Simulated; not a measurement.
## V_Mg-Cl_F (−2) in a 72-atom cell of MgF2 (P4_2/mnm)

Aim: the structure, spin and electronic states of V_Mg-Cl_F in MgF2 (P4_2/mnm) with charge −2. The model is a cell of 72 host atoms with 1 site emptied and Cl put on another atom's site.

Method: plane-wave PAW DFT, PBEsol; relaxation and single points of a defect supercell at fixed charge in a uniform background.

## Step 1: Starting point

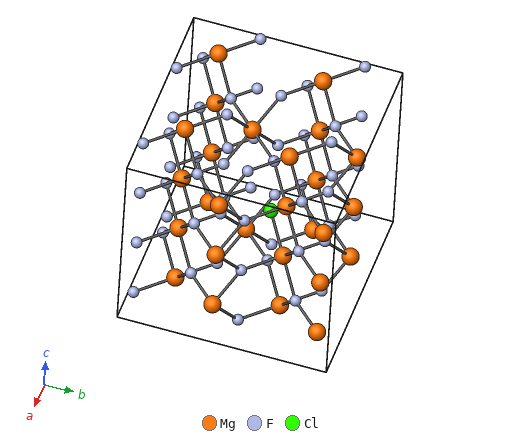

The cell as given, from a free direction (magnesium orange, fluorine light blue, chlorine green). Some periodic images of atoms are drawn too.

The cell holds 71 atoms: 23 Mg, 47 F and 1 Cl. Its edges and angles: a = 9.279 Å, b = 9.279 Å, c = 9.191 Å, α = 90.0°, β = 90.0°, γ = 90.0°. It derives from MgF2 (space group P4_2/mnm). Nearest the centre at fractional (0.576, 0.576, 0.667): Cl70 at 1.00 Å, F28 at 2.24 Å, F48 at 2.24 Å, F54 at 2.24 Å, F34 at 2.24 Å, Mg61 at 2.75 Å, Mg67 at 2.75 Å, F15 at 2.99 Å. The cell carries charge −2.

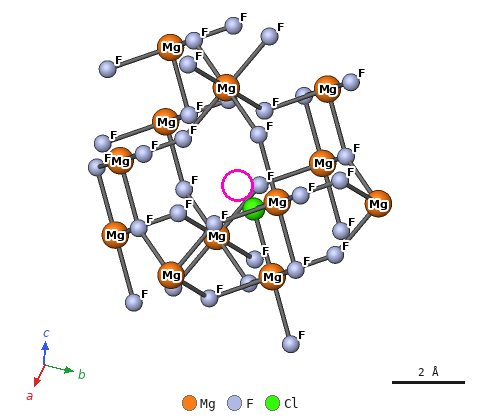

The atoms within 5 Å of the centre. A ring marks the centre wherever it is empty.

As a file:

```xyz
71
Lattice="9.2787 0.0000 0.0000 0.0000 9.2787 0.0000 0.0000 0.0000 9.1909" Properties=species:S:1:pos:R:3 pbc="T T T"
Mg    2.3197    2.3197    1.5318
Mg    0.0000    0.0000    0.0000
F     3.2315    3.2315    0.0000
F     3.7276    0.9118    1.5318
F     1.4079    1.4079    0.0000
F     0.9118    3.7276    1.5318
Mg    2.3197    2.3197    4.5955
Mg    0.0000    0.0000    3.0636
F     3.2315    3.2315    3.0636
F     3.7276    0.9118    4.5955
F     1.4079    1.4079    3.0636
F     0.9118    3.7276    4.5955
Mg    2.3197    2.3197    7.6591
Mg    0.0000    0.0000    6.1273
F     3.2315    3.2315    6.1273
F     3.7276    0.9118    7.6591
F     1.4079    1.4079    6.1273
F     0.9118    3.7276    7.6591
Mg    2.3197    6.9591    1.5318
Mg    0.0000    4.6394    0.0000
F     3.2315    7.8709    0.0000
F     3.7276    5.5512    1.5318
F     1.4079    6.0472    0.0000
F     0.9118    8.3669    1.5318
Mg    2.3197    6.9591    4.5955
Mg    0.0000    4.6394    3.0636
F     3.2315    7.8709    3.0636
F     3.7276    5.5512    4.5955
F     1.4079    6.0472    3.0636
F     0.9118    8.3669    4.5955
Mg    2.3197    6.9591    7.6591
Mg    0.0000    4.6394    6.1273
F     3.2315    7.8709    6.1273
F     3.7276    5.5512    7.6591
F     1.4079    6.0472    6.1273
F     0.9118    8.3669    7.6591
Mg    6.9591    2.3197    1.5318
Mg    4.6394    0.0000    0.0000
F     7.8709    3.2315    0.0000
F     8.3669    0.9118    1.5318
F     6.0472    1.4079    0.0000
F     5.5512    3.7276    1.5318
Mg    6.9591    2.3197    4.5955
Mg    4.6394    0.0000    3.0636
F     7.8709    3.2315    3.0636
F     8.3669    0.9118    4.5955
F     6.0472    1.4079    3.0636
F     5.5512    3.7276    4.5955
Mg    6.9591    2.3197    7.6591
Mg    4.6394    0.0000    6.1273
F     7.8709    3.2315    6.1273
F     8.3669    0.9118    7.6591
F     6.0472    1.4079    6.1273
F     5.5512    3.7276    7.6591
Mg    6.9591    6.9591    1.5318
Mg    4.6394    4.6394    0.0000
F     7.8709    7.8709    0.0000
F     8.3669    5.5512    1.5318
F     6.0472    6.0472    0.0000
F     5.5512    8.3669    1.5318
Mg    6.9591    6.9591    4.5955
Mg    4.6394    4.6394    3.0636
F     7.8709    7.8709    3.0636
F     8.3669    5.5512    4.5955
F     6.0472    6.0472    3.0636
F     5.5512    8.3669    4.5955
Mg    6.9591    6.9591    7.6591
F     7.8709    7.8709    6.1273
F     8.3669    5.5512    7.6591
Cl    6.0472    6.0472    6.1273
F     5.5512    8.3669    7.6591
```

The host's dielectric constants go in as inputs: (2.03, 2.03, 2.06) for the electrons alone, (5.73, 5.73, 4.84) with the ions, from a response run on this crystal (DFPT, PBEsol) at that run's own cell.

The cell's shortest repeat is 9.2 Å.

## Step 2: Relaxation, PBEsol

Each atom starts 0.05 Å or so off its site in a random direction: a symmetric start keeps its symmetry, and would miss off-centre moves and Jahn–Teller distortions. Forces are taken at one point at (¼, ¼, ¼). The cell holds 2 electrons more than the neutral one, with a uniform background that keeps it neutral on the whole.

qm2.relax/input.yaml

```yaml
crystal:
  lattice:
    - [4.63936861, 0.0, 0.0]
    - [0.0, 4.63936861, 0.0]
    - [0.0, 0.0, 3.06364118]
  atoms:
    - { symbol: Mg, position: [0.5, 0.5, 0.5] }
    - { symbol: Mg, position: [0.0, 0.0, 0.0] }
    - { symbol: F, position: [0.69653738, 0.69653738, 0.0] }
    - { symbol: F, position: [0.80346262, 0.19653738, 0.5] }
    - { symbol: F, position: [0.30346262, 0.30346262, 0.0] }
    - { symbol: F, position: [0.19653738, 0.80346262, 0.5] }
  supercell: [2, 2, 3]
  defects: [{ vacancy: 67 }, { substitution: { at: 70, symbol: Cl } }]
total_charge: -2
basis:
  ecutwfc: 420
  xc_grid: 2
hamiltonian:
  xc: pbesol
  pseudopotentials: { kind: paw, paw: { folder: soft_1 }, xc_functional: pbe }
kpoints:
  mp_grid: { grid: [1, 1, 1], shift: [0.25, 0.25, 0.25] }
scf:
  occupations: { method: fixed }
  max_iter: 60
output:
  forces: true
  charged_corrections:
    epsilon: [2.03, 2.03, 2.06]
    static_epsilon: [5.73, 5.73, 4.84]
    defect_position: [0.575866, 0.575866, 0.666667]
relax:
  f_tol: 0.02
  max_steps: 80
  random_displacement: { amplitude: 0.05, seed: 3763 }
checkpoint:
  write: "../qm2.relax.run"
  compress: false
  write_wavefunctions: true
  write_every: 100000
```

The run is started by

```sh
> dft run input.yaml --threads 4 --pin off --max-ram 15073MiB --backend cpu --events-out ev --progress --plain --runs-dir out
```

Numbers of over 12 decimals in the logs are rounded to 6 here.

What it wrote:

```text
[... repeated set-up lines and file paths are left out, and long positions are rounded to six places ...]
Engine: dft, aarch64-unknown-linux-gnu
Pseudopotentials: kind: paw
Pseudopotential: Mg, paw, valence charge 10, recommended cutoff 420 eV (normal), soft_1/Mg.paw
Pseudopotential: F, paw, valence charge 7, recommended cutoff 420 eV (normal), soft_1/F.paw
Pseudopotential: Cl, paw, valence charge 7, recommended cutoff 420 eV (normal), soft_1/Cl.paw
Functional definition: PBEsol
  exchange = pbesol_x
  correlation = pbesol_c
Crystal: 71 atoms, lattice volume = 791.292 Å³
Basis set: ecut = 420 eV, 15483 PW (Γ), exchange–correlation on 128×128×128 points (8 copies of the dense FFT grid, shifted against one another)
Bands: 355, of which v1, the nominal top of the filled ones, is band 284 counted from 1 (283 counted from 0)
Symmetry: 1 space group operations
k-points: 1
Non-local potential: Mg, projectors of the file, l = 0: 3, l = 1: 2, l = 2: 1
Non-local potential: F, projectors of the file, l = 0: 2, l = 1: 2, l = 2: 1
Non-local potential: Cl, projectors of the file, l = 0: 2, l = 1: 2, l = 2: 1
PAW form: soft (Blöchl's): semilocal exchange-correlation on the pseudo side does not see the compensation charge
PAW frozen core: Mg, regenerated for the run's functional, and the local potential with it (the file was generated under x = pbe(κ = 0.804, μ = 0.219515), c = pbe(β = 0.066725))
PAW frozen core: F, regenerated for the run's functional, and the local potential with it (the file was generated under x = pbe(κ = 0.804, μ = 0.219515), c = pbe(β = 0.066725))
PAW frozen core: Cl, regenerated for the run's functional, and the local potential with it (the file was generated under x = pbe(κ = 0.804, μ = 0.219515), c = pbe(β = 0.066725))
PAW one-centre angular grid: Mg, 110 points (default); XC on 64 Gauss nodes
PAW one-centre angular grid: F, 110 points (default); XC on 64 Gauss nodes
PAW one-centre angular grid: Cl, 110 points (default); XC on 64 Gauss nodes
Initial density: superposition of atomic densities (chi_scale 0.1, normalization cell, long waves kept (reshape's long-wave potential 0.38 eV rms))
Initial wavefunctions: pseudopotential atomic-orbital guess
Functional: x = pbesol(κ = 0.804, μ = 0.123457), c = pbesol(β = 0.046)
SCF iter   1: F=—  HF=-82783.372167 eV  |F-HF|=—  |Δ(HF+E_count)|=         —  Δρ=1.17e-1  dr2=7.49e1  ethr=3.10e-3  ⟨swp⟩=5.0  Hψ=1056  notcnv=0  defer=67
preconditioner: auto → Resta (q_TF=auto, 2.582 Å⁻¹)  ε∞=3.0  [insulator: Δε(μ)=4.230 eV  Ē_g=18.092 eV  n_scr=250 (ndim 8)  ℏωp=25.9 eV  f_vac=0.006  ε∞_Penn≈3.0]
SCF iter   2: F=—  HF=-82760.986930 eV  |F-HF|=—  |Δ(HF+E_count)|=    2.24e1  Δρ=4.51e-2  dr2=1.46e1  ethr=3.10e-3  ⟨swp⟩=3.0  Hψ=648  notcnv=0  defer=67
SCF iter   3: F=—  HF=-82758.287586 eV  |F-HF|=—  |Δ(HF+E_count)|=    2.70e0  Δρ=1.84e-2  dr2=3.09e0  ethr=2.57e-3  ⟨swp⟩=3.0  Hψ=644  notcnv=0  defer=67
SCF iter   4: F=—  HF=-82757.566924 eV  |F-HF|=—  |Δ(HF+E_count)|=   7.21e-1  Δρ=4.24e-3  dr2=1.75e-1  ethr=5.43e-4  ⟨swp⟩=4.0  Hψ=578  notcnv=0  defer=69
SCF iter   5: F=—  HF=-82757.564667 eV  |F-HF|=—  |Δ(HF+E_count)|=   2.26e-3  Δρ=2.19e-3  dr2=2.39e-2  ethr=3.07e-5  ⟨swp⟩=2.0  Hψ=531  notcnv=0  defer=69
SCF iter   6: F=—  HF=-82757.568569 eV  |F-HF|=—  |Δ(HF+E_count)|=   3.90e-3  Δρ=1.02e-3  dr2=5.25e-3  ethr=4.21e-6  ⟨swp⟩=3.0  Hψ=471  notcnv=0  defer=69
SCF iter   7: F=—  HF=-82757.571573 eV  |F-HF|=—  |Δ(HF+E_count)|=   3.00e-3  Δρ=1.82e-4  dr2=2.55e-4  ethr=9.24e-7  ⟨swp⟩=2.0  Hψ=482  notcnv=0  defer=69
SCF iter   8: F=—  HF=-82757.571829 eV  |F-HF|=—  |Δ(HF+E_count)|=   2.56e-4  Δρ=7.88e-5  dr2=3.02e-5  ethr=4.50e-8  ⟨swp⟩=2.0  Hψ=464  notcnv=0  defer=69
SCF iter   9: F=-82757.571835 eV  HF=-82757.571835 eV  |F-HF|=5.28e-7  |Δ(HF+E_count)|=   6.31e-6  Δρ=2.67e-5  dr2=3.48e-6  ethr=1.76e-9  ⟨swp⟩=4.0  Hψ=1130  notcnv=0
SCF 1 converged in 9 iterations: F = -82757.571835 eV  dr2 = 3.48e-6
  greatest PAW one-centre occupation: 1.000 electrons in one spin orbital (limit 2), on the Mg atom at site 66 (counted from 0), in its partial waves of l = 1
relax step   1: F+E_penalty+E_count = -82757.57183484 eV  Δ(F+E_penalty+E_count) = +0.000e0 eV  max|allowed force component| = 4.173e0 eV/Å  Δτ_max = 0.0000 Å  (9 SCF iters, dr2 threshold 1.00e-5 eV, accepted)
[... the SCF cycles and remarks between the steps are left out from here to the last step ...]
relax step   2: F+E_penalty+E_count = -82759.77101661 eV  Δ(F+E_penalty+E_count) = -2.199e0 eV  max|allowed force component| = 1.588e0 eV/Å  Δτ_max = 0.1949 Å  (5 SCF iters, dr2 threshold 1.00e-4 eV, accepted)
relax step   3: F+E_penalty+E_count = -82761.07170477 eV  Δ(F+E_penalty+E_count) = -1.301e0 eV  max|allowed force component| = 3.784e-1 eV/Å  Δτ_max = 0.2000 Å  (6 SCF iters, dr2 threshold 1.00e-4 eV, accepted)
relax step   4: F+E_penalty+E_count = -82761.18312955 eV  Δ(F+E_penalty+E_count) = -1.114e-1 eV  max|allowed force component| = 1.501e-1 eV/Å  Δτ_max = 0.0916 Å  (6 SCF iters, dr2 threshold 8.95e-6 eV, accepted)
relax step   5: F+E_penalty+E_count = -82761.19561792 eV  Δ(F+E_penalty+E_count) = -1.249e-2 eV  max|allowed force component| = 2.193e-2 eV/Å  Δτ_max = 0.0349 Å  (6 SCF iters, dr2 threshold 1.41e-6 eV, accepted)
SCF iter   1: F=—  HF=-82761.194598 eV  |F-HF|=—  |Δ(HF+E_count)|=         —  Δρ=4.29e-4  dr2=5.09e-4  ethr=9.99e-7  ⟨swp⟩=4.0  Hψ=741  notcnv=0  defer=69
SCF iter   2: F=—  HF=-82761.194541 eV  |F-HF|=—  |Δ(HF+E_count)|=   5.76e-5  Δρ=2.10e-4  dr2=1.24e-4  ethr=8.96e-8  ⟨swp⟩=2.0  Hψ=610  notcnv=0  defer=67
SCF iter   3: F=—  HF=-82761.194539 eV  |F-HF|=—  |Δ(HF+E_count)|=   1.84e-6  Δρ=3.37e-5  dr2=5.12e-6  ethr=2.19e-8  ⟨swp⟩=2.0  Hψ=543  notcnv=0  defer=67
SCF iter   4: F=—  HF=-82761.196155 eV  |F-HF|=—  |Δ(HF+E_count)|=   1.62e-3  Δρ=1.36e-5  dr2=8.26e-7  ethr=9.02e-10  ⟨swp⟩=2.0  Hψ=545  notcnv=0  defer=67
SCF iter   5: F=-82761.196155 eV  HF=-82761.196155 eV  |F-HF|=1.89e-9  |Δ(HF+E_count)|=   4.89e-9  Δρ=3.59e-6  dr2=7.71e-8  ethr=1.76e-11  ⟨swp⟩=3.0  Hψ=1465  notcnv=0
SCF 6 converged in 5 iterations: F = -82761.196155 eV  dr2 = 7.71e-8
relax step   6: F+E_penalty+E_count = -82761.19615463 eV  Δ(F+E_penalty+E_count) = -5.367e-4 eV  max|allowed force component| = 3.533e-3 eV/Å  Δτ_max = 0.0114 Å  (5 SCF iters, accepted)
NSCF: frozen V_eff on 1 k-points
the band table was solved once a step of the walk had ended and its energy, with any forces and stress, was formed, with the checks that follow a solve (1504 applications of the Hamiltonian). They found nothing against the state; [...]
SCF converged after 5 iterations
Free energy (F): -82761.196155 eV
Harris-Foulkes:  -82761.196155 eV  (|F-HF|=1.89e-9)
Internal energy: -82761.196155 eV  (E = F + TS)
E sigma→0 (E₀):  -82761.196155 eV
Fermi energy:    4.222375 eV
--- Per-component energies (eV) ---
  E_band       = -9585.605362
  E_kinetic    = 11158.944764
  E_local      = -65738.596213  (includes V_loc(G=0)·N_el)
  E_nonlocal   = 8642.754079
  E_hartree    = 23158.941382
  E_xc         = -4329.022307
  E_vxc        = -5570.540053  (∫ρ·V_xc dr)
  E_paw        = -16628.029142  (= ΣΔE_a)
  E_vpaw       = -4396.079437  (= ΣTr[D̂ρ^β])
  E_aug_tail   = 0.029618  (compensation charges beyond the density's cutoff)
  E_ewald      = -39029.645407
  E_core_change = 3.427071  (= ΣΔE_core)
  E_smearing   = -0.000000  (= −TS)
  E_closure    = -0.000000  (closes the sum)
  E_deformation_potential = -25.378288  (in the stress; not in F)
  Σ components = -82761.196155   (vs F -82761.196155, Δ=0.00e0)
--- Forces (eV/Å), atoms counted from 1 ---
  atom   1  Mg     0.00026350     0.00004390     0.00013410
  atom   2  Mg     0.00054097     0.00050411     0.00093406
  [... 12 atoms left out ...]
  atom  15  F      0.00042578     0.00027493     0.00008015
  [... 12 atoms left out ...]
  atom  28  F      0.00056524    -0.00062477    -0.00035867
  [... 5 atoms left out ...]
  atom  34  F      0.00026440    -0.00084090     0.00029123
  [... 13 atoms left out ...]
  atom  48  F     -0.00086689     0.00033293    -0.00039408
  [... 5 atoms left out ...]
  atom  54  F     -0.00079139     0.00052255     0.00047302
  [... 6 atoms left out ...]
  atom  61  Mg     0.00078871     0.00087145    -0.00250209
  atom  62  Mg     0.00003895     0.00025390     0.00018951
  [... 2 atoms left out ...]
  atom  65  F      0.00021546     0.00032435    -0.00001034
  [... 1 atom left out ...]
  atom  67  Mg     0.00064414     0.00094016     0.00273040
  [... 2 atoms left out ...]
  atom  70  Cl     0.00166918     0.00108726    -0.00063766
  [... 1 atom left out ...]
  max |Σ_I F_I| component: 4.58e-5 eV/Å
--- Charged-cell corrections in eV (Makov–Payne, q = -2.000 e, ε = [5.730, 5.730, 4.840]) ---
  F (periodic)     = -82761.196155  (uncorrected; the corrections below are reported, never added to it)
  E_corr1          = +1.627891  (monopole, q²α_M/2ε̄L, of the cell on which ε is isotropic)
  F Makov-Payne    = -82759.568264  (F + E_corr1; no measured alignment; for a localised charge, not one spread in a band: unchecked)
  no potential alignment in this run, which stands beside a crystal: run the host's input off dft write-host-input, and read the two finished runs by dft place-levels (neither reads a slab, a wire or a sheet, whose cell leaves a vacuum)
--- Band table (eV) ---
  k-point 0: bands = ["-68.7209", "-68.7197", "-68.6877", "-68.6876", [... 347 left out ...] "17.6463", "17.6476", "17.6939", "17.7573"]
--- Relaxed structure (6 steps of the walk, 6 accepted, 0 SCFs on fresh bases) ---
  F+E_penalty+E_count = -82761.19615463 eV   max|allowed force component| = 3.533e-3 eV/Å
  atoms:
    - { symbol: Mg, position: [0.249066, 0.249323, 0.167024] }
    - { symbol: Mg, position: [0.002223, 0.002475, 0.000691] }
    [... 12 atoms left out ...]
    - { symbol: F, position: [0.343172, 0.343435, 0.667025] }
    [... 12 atoms left out ...]
    - { symbol: F, position: [0.378949, 0.601455, 0.468932] }
    [... 5 atoms left out ...]
    - { symbol: F, position: [0.378927, 0.601448, 0.865126] }
    [... 13 atoms left out ...]
    - { symbol: F, position: [0.601226, 0.379224, 0.468939] }
    [... 5 atoms left out ...]
    - { symbol: F, position: [0.601179, 0.379165, 0.865104] }
    [... 6 atoms left out ...]
    - { symbol: Mg, position: [0.751541, 0.751794, 0.496637] }
    - { symbol: Mg, position: [0.499641, 0.499889, 0.339771] }
    [... 2 atoms left out ...]
    - { symbol: F, position: [0.654300, 0.654543, 0.329798] }
    [... 1 atom left out ...]
    - { symbol: Mg, position: [0.751553, 0.751799, 0.837405] }
    [... 2 atoms left out ...]
    - { symbol: Cl, position: [0.621416, 0.621709, 0.667024] }
    [... 1 atom left out ...]
```

Elapsed: 72 s, on 4 threads of Arm Neoverse V2, shared host; peak memory 1.8 GiB; 4.5 min of CPU time.

Relaxation path:

```
step  energy less that of the first step (eV)  largest force component (eV/Å)
   1                                   0.0000                          4.1734
   2                                  -2.1992                          1.5884
   3                                  -3.4999                          0.3784
   4                                  -3.6113                          0.1501
   5                                  -3.6238                          0.0219
   6                                  -3.6243                          0.0035
```

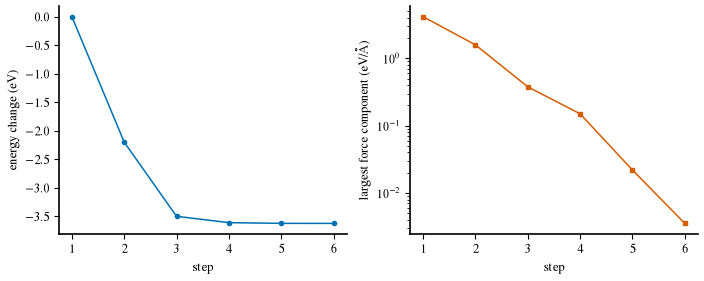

Energy and largest force along the relaxation.

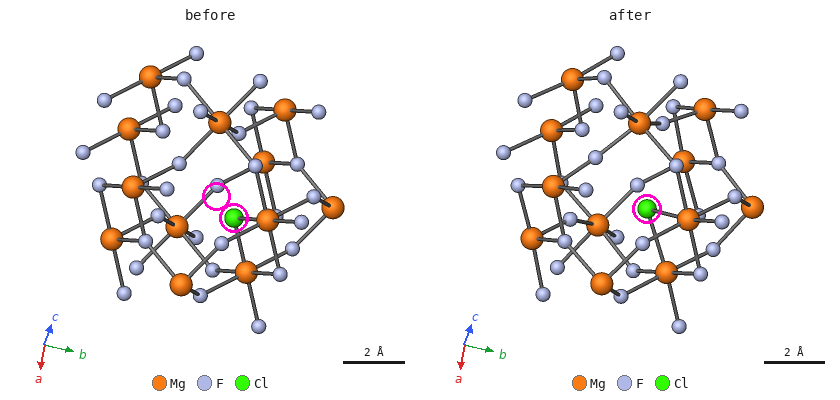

Before and after: the atoms that start within 5 Å of the centre. Cl70, which moves most, is ringed if it is among them. A ring with no atom in it marks the empty centre.

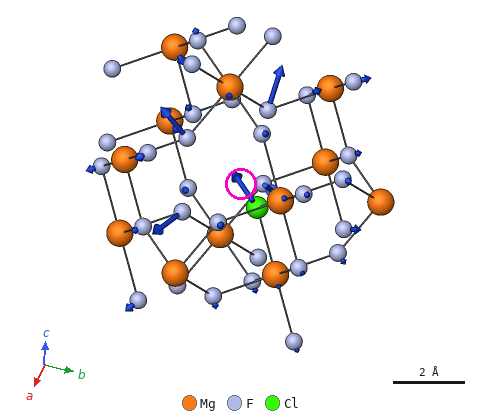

Displacements in the relaxation from the typed sites near the centre, exaggerated, the mean shift taken out; the longest in the cell stands for 0.39 Å. A ring marks the centre wherever it is empty.

The atoms that moved most (Å, from the sites as typed, ahead of the random displacement, the mean shift of all atoms taken out):

```
atom      dx      dy      dz  length
Cl70  -0.279  -0.278   0.000   0.394
 F34  -0.209   0.030   0.289   0.358
 F54   0.030  -0.209   0.289   0.358
 F28  -0.209   0.030  -0.289   0.358
 F48   0.030  -0.209  -0.289   0.357
 F23  -0.111   0.096   0.056   0.157
 F41   0.096  -0.111   0.056   0.157
 F29  -0.111   0.096  -0.056   0.157
```

The largest force component ends at 0.0035 eV/Å, within the tolerance of 0.02 eV/Å. The energy fell by 3.62 eV, counted from the randomly displaced start.

Neighbours of the ideal centre at the end:

```
atom  distance (Å)
Cl70         0.600
 F48         2.586
 F28         2.588
 F54         2.591
 F34         2.593
Mg61         2.786
Mg67         2.790
 F15         3.052
```

(Continued in part 2 of 2.)

[Logs are printed without paths, hosts, clocks, repeated set-up lines and the standing remarks that a program may print on its own settings, such as how far it seeks lower states.]

[Hosts, paths, dates, database ids (printed as entryN), source tags and the programs' standing remarks are cut or masked in the printed files.]

[A defect's name tells the site on which it was built; relaxed atoms can leave that site.]

[For some hosts the program warned that the k-mesh of the response run may be too coarse for force constants and the static dielectric constant; such warnings are not shown here.]
